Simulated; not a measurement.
# Ga_Ca (+1) in a 54-atom cell of CaO (Fm-3m), part 2 of 2

One charge state (+1) of a substitutional impurity in CaO (Fm-3m), run in a cell of 54 host atoms with 1 Ca taken out and 1 Ga put in.

Plane-wave PAW DFT, r2SCAN; relaxation and single points of a defect supercell at fixed charge in a uniform background.

So far: Set-up; Relaxing the atoms, r2SCAN.

## (3) Single point

Level of this step: plane-wave PAW DFT, r2SCAN; single point of a charged defect supercell on the structure relaxed with r2SCAN; PAW set soft_1.

Defect states can disperse in a cell of this size, so the energy is taken again at a 2×2×2 shifted mesh, on the relaxed structure. This run also reports how far each state near the gap is spread.

The sampling is now a 2×2×2 shifted mesh.

Input file qp1.point/input.yaml:

```yaml
crystal:
  checkpoint: "../qp1.relax.run"
  host: checkpoint
total_charge: 1
basis:
  ecutwfc: 500
  xc_grid: 2
hamiltonian:
  xc: r2scan
  pseudopotentials: { kind: paw, paw: { folder: soft_1 } }
kpoints:
  mp_grid: { grid: [2, 2, 2], shift: [0.5, 0.5, 0.5] }
scf:
  occupations: { method: fermi_dirac, width: 0.01 }
  max_iter: 100
output:
  forces: true
  eigenvalues: true
  charged_corrections:
    epsilon: 3.85
    static_epsilon: 16.67
    defect_position: [0.666667, 0.666667, 0.333333]
  eigenstates: { localisation: true }
  populations: true
  band_densities: [{ bands: [v1, v1] }, { bands: [c1, c1] }]
  write_density: true
  write_potential: true
  volumetric_format: npy
checkpoint:
  read: "../qp1.relax.run"
  write: "../qp1.point.run"
  compress: false
  write_wavefunctions: false
  write_every: 100000
```

Launch:

```console
$ dft run input.yaml --threads 4 --pin off --max-ram 7536MiB --backend cpu --events-out ev --progress --plain --runs-dir out
```

Numbers of over 12 decimals in the logs are rounded to 6 here.

The program printed:

```text
[...]
crystal.checkpoint: the structure is that of <dir>, a `relax` run, at its step 4: its result, under r2scan at a charge of 1 e; 54 atoms read, 0 with a starting moment; crystal.structure_sha256 for this input is
[...]
Crystal: 54 atoms, lattice volume = 744.345 Å³
Basis set: ecut = 500 eV, 18883 PW (Γ), exchange–correlation on 150×150×150 points (8 copies of the dense FFT grid, shifted against one another)
Bands: 271, of which v1, the nominal top of the filled ones, is band 217 counted from 1 (216 counted from 0)
Symmetry: 1 space group operations
[...]
k-points: 4 of 8 (time reversal used)
[...]
Stability of the state it starts from, as read at its close in the unpolarized treatment: not read negative (Ritz values of 1 − χ₀K, real part plus size of imaginary part, from 1.0 to 1.6, by its mixing steps under no symmetry)
[...]
SCF iter   6: F=-66614.887449 eV  HF=-66614.887449 eV  |F-HF|=1.79e-9  |Δ(HF+E_count)|=   4.27e-8  Δρ=1.74e-6  dr2=1.68e-8  dr2_τ=2.72e-9  ethr=2.30e-11  ⟨swp⟩=20.2  Hψ=8312  notcnv=0
SCF 1 converged in 6 iterations: F = -66614.887449 eV  dr2 = 1.68e-8
[...]
SCF converged after 6 iterations
Free energy (F): -66614.887449 eV
[...]
Internal energy: -66614.887449 eV  (E = F + TS)
E sigma→0 (E₀):  -66614.887449 eV
Fermi energy:    9.547210 eV
[...]
--- Forces (eV/Å), atoms counted from 1 ---
  atom   1  Ca     0.00614044     0.00442763     0.00257016
  atom   2  O      0.00456973     0.00293294     0.00103827
  [... 6 atoms left out ...]
  atom   9  Ca    -0.00001110     0.00036818     0.00138049
  [... 18 atoms left out ...]
  atom  28  O      0.00181868     0.00058664    -0.00668851
  [... 3 atoms left out ...]
  atom  32  O      0.00206740    -0.00770468     0.00211483
  [... 1 atom left out ...]
  atom  34  O      0.00744658    -0.00069929    -0.00008449
  [... 9 atoms left out ...]
  atom  44  O     -0.00651684     0.00027787     0.00103224
  atom  45  Ca    -0.00157569     0.00132864    -0.00118688
  atom  46  O      0.00022989     0.00476545     0.00114159
  atom  47  Ca     0.00143034    -0.00009677    -0.00035653
  [... 2 atoms left out ...]
  atom  50  O      0.00002072    -0.00123274     0.00696148
  atom  51  Ga     0.00056078    -0.00037220     0.00104056
  [... 3 atoms left out ...]
  max |Σ_I F_I| component: 5.71e-2 eV/Å
--- Charged-cell corrections in eV (Makov–Payne, q = +1.000 e, ε = 3.850 of the electrons, 16.670 with the ions) ---
[...]
E_corr1          = +0.595995  (monopole, q²α_M/2εL)
  F Makov-Payne    = n/a  (the rows are of the electrons' constant alone; dft place-levels tells what screens the charge)
[...]
--- Band table (eV) ---
[...]
[... further k-points left out ...]
--- Löwdin populations: 54 sites ---
  site symbol       q [e]
     0     Ca      8.3323
     1      O      7.3616
  [... 6 atoms left out ...]
     8     Ca      8.3260
  [... 18 atoms left out ...]
    27      O      7.1843
  [... 3 atoms left out ...]
    31      O      7.1846
  [... 1 atom left out ...]
    33      O      7.1843
  [... 9 atoms left out ...]
    43      O      7.1843
    44     Ca      8.3260
    45      O      7.1849
    46     Ca      8.3260
  [... 2 atoms left out ...]
    49      O      7.1846
    50     Ga     12.2141
  [... 3 atoms left out ...]
  spilling = 0.017236 (of n_electrons = 434.000000)
--- Band densities, each state counted as filled ---
  window                                       electrons  max residual (eV)  cut levels
  bands: [v1, v1]                               2.000000             1.3e-9           1
  bands: [c1, c1]                               2.000000             3.0e-4           0
```

Run time: 1.7 min. Hardware: 4 threads of Arm Neoverse V1, shared host; peak memory 4.7 GiB.

In the SCF lines HF is the Harris–Foulkes energy and dr2 the Hartree energy of the density residual, in eV; the loop may stop once dr2 is under the threshold and the program's other checks hold. Hψ counts applications of the Hamiltonian.

Under r2SCAN at a 2×2×2 shifted mesh the largest force component on this structure is 0.01 eV/Å.

From eigenstates.tsv, first k-point; energies on the run's zero. The participation number counts the atoms that a state is spread over, of 54; bands count from 0.

```tsv
spin	band	energy (eV)	occupation	participation	largest share on	share
both	211	7.033	2.00	19.9	O26	0.09
both	212	7.034	2.00	19.9	O26	0.09
both	213	7.044	2.00	21.6	O20	0.07
both	214	7.155	2.00	25.5	O52	0.06
both	215	7.304	2.00	26.2	O40	0.05
both	216	7.304	2.00	26.1	O8	0.05
both	217	11.784	0.00	12.1	Ga51	0.24
both	218	12.088	0.00	42.8	Ca7	0.04
both	219	12.088	0.00	42.9	Ca11	0.04
both	220	12.153	0.00	42.9	Ca1	0.04
both	221	12.542	0.00	43.5	Ca1	0.03
```

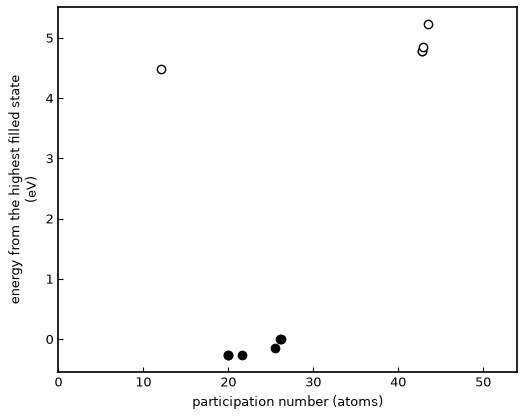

States next to the filling edge at the first k-point: energy against spread. Filled marks are occupied, open marks empty.

Under r2SCAN at the first k-point of a 2×2×2 shifted mesh, the highest filled state is spread over 26 of 54 atoms, and the lowest empty one, 4.48 eV above it, is spread over 12 of 54 atoms.

Löwdin populations of the atoms near the centre, and their excess over far atoms of the same element, which can also hold differences between inequivalent host sites (the log counts sites from 0):

```tsv
atom	distance from the centre (Å)	electrons	excess
Ga51	0.01	12.214	-
O44	2.15	7.184	-0.177
O28	2.15	7.184	-0.177
O46	2.16	7.185	-0.176
O32	2.16	7.185	-0.177
O34	2.16	7.184	-0.177
O50	2.16	7.185	-0.177
Ca45	3.36	8.326	-0.009
```

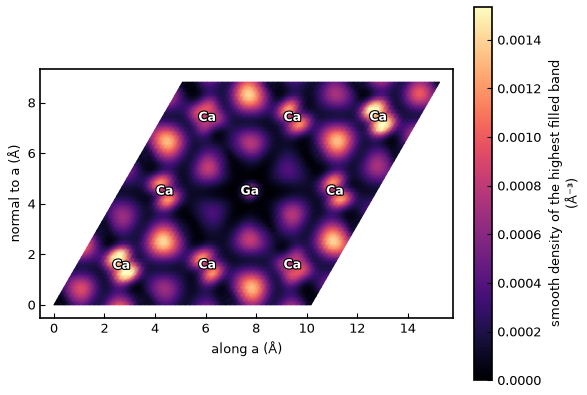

Smooth density of the highest filled band in the ac plane at fractional y = 0.667, through the centre, with atoms of Ca and Ga within 0.45 Å of it.

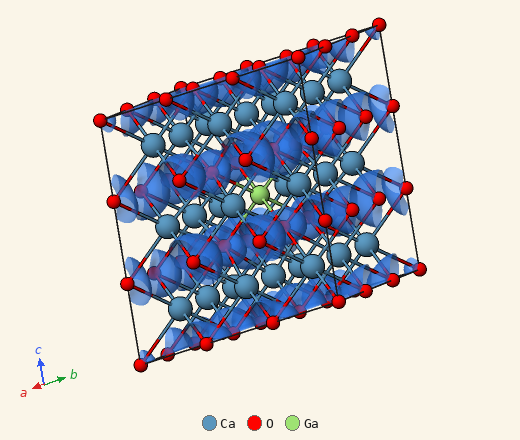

Surface of smooth density of the highest filled band = 0.0076 Å⁻³, which holds about 70 % of the integral of its size. Bonds to atoms that aren't drawn are left out.

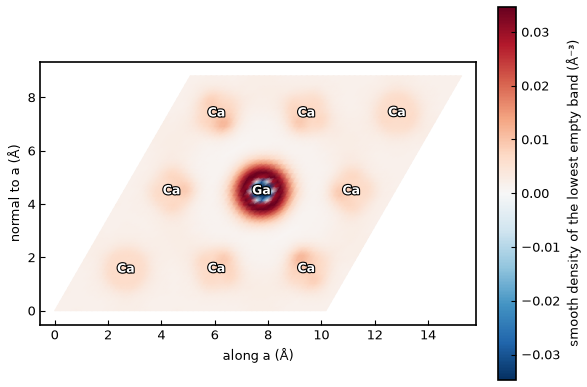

Smooth density of the lowest empty band in the ac plane at fractional y = 0.667, through the centre, with atoms of Ca and Ga within 0.45 Å of it.

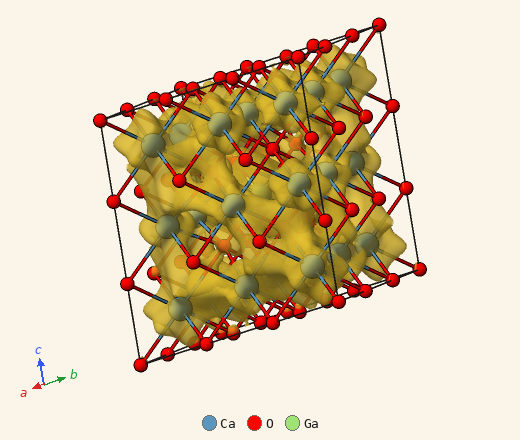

Surfaces of smooth density of the lowest empty band = ±0.0038 Å⁻³, which hold about 50 % of the integral of its size. The two colours are the two signs. Bonds to atoms that aren't drawn are left out.

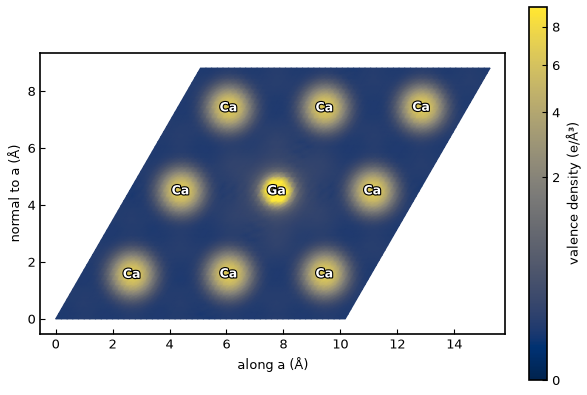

Valence density in the ac plane at fractional y = 0.667, through the centre, with atoms of Ca and Ga within 0.45 Å of it. It is the smooth field of the valence electrons, not physical close to the nuclei. The colour scale is stretched toward low values.

From the caveats of place-levels on the r2SCAN run of this state at a 2×2×2 shifted mesh, each cut to its opening words:

- charge +1: it parts from the run at its places by a charge that spreads by about 3.4 Å along one vector (1.4 Å or more is wide), by its potential at epsilon 3.85, taken [...]
- charge +1: its alignment with the host at atomic sites is doubtful: the cell is too small to show whether the defect's potential has decayed: take a larger one

## (4) Outcome

| Quantity | Value |
| --- | --- |
| charge | +1 |
| total moment | none, the run has no spin polarisation |
| energy gained in the first finished relaxation of this state as set up | 2.05 eV, from the randomly displaced start |
| largest displacement from the ideal sites | 0.24 Å |
| neighbours of Ga51 | O 2.16, O 2.16, O 2.16, O 2.16, O 2.16, O 2.16 Å |
| move of Ga51 off its site | 0.00 Å |
| highest filled state at the first k-point | spread over 26 of 54 atoms |
| lowest empty state at the first k-point | 4.48 eV above it, spread over 12 of 54 atoms |

**Reading.** At charge +1 the cell relaxes by 2.05 eV from its start (a figure that depends in part on that start) in its first finished relaxation; after the last one (r2SCAN) atoms stand up to 0.24 Å from the ideal sites; at the first k-point the highest filled state is spread over 26 of 54 atoms and the lowest empty one lies 4.48 eV above it. place-levels (r2SCAN) holds charge +1 at 0 μB, and puts (+1/0) at 3.15 eV (no change of the lowest state) above the valence top, with a gap of 4.20 eV. The energy fell by 2.053 eV from the randomly displaced start; against the sites as typed, O34 ends farthest off, by 0.24 Å, once the mean shift is taken out. Against a neutral run at the same places, place-levels reads the difference in charge as wide (3.35 Å where it is widest against the cell, wide from 1.44 Å); the carrier so read can be that of either run. Keep in mind: r2SCAN makes the gap too small and tends to spread out bound carriers.

[Logs are printed without paths, hosts, clocks, repeated set-up lines and the standing remarks that a program may print on its own settings, such as how far it seeks lower states.]

[Hosts, paths, dates, database ids (printed as entryN), source tags and the programs' standing remarks are cut or masked in the printed files.]

[A defect's name tells the site on which it was built; relaxed atoms can leave that site.]

[For some hosts the program warned that the k-mesh of the response run may be too coarse for force constants and the static dielectric constant; such warnings are not shown here.]
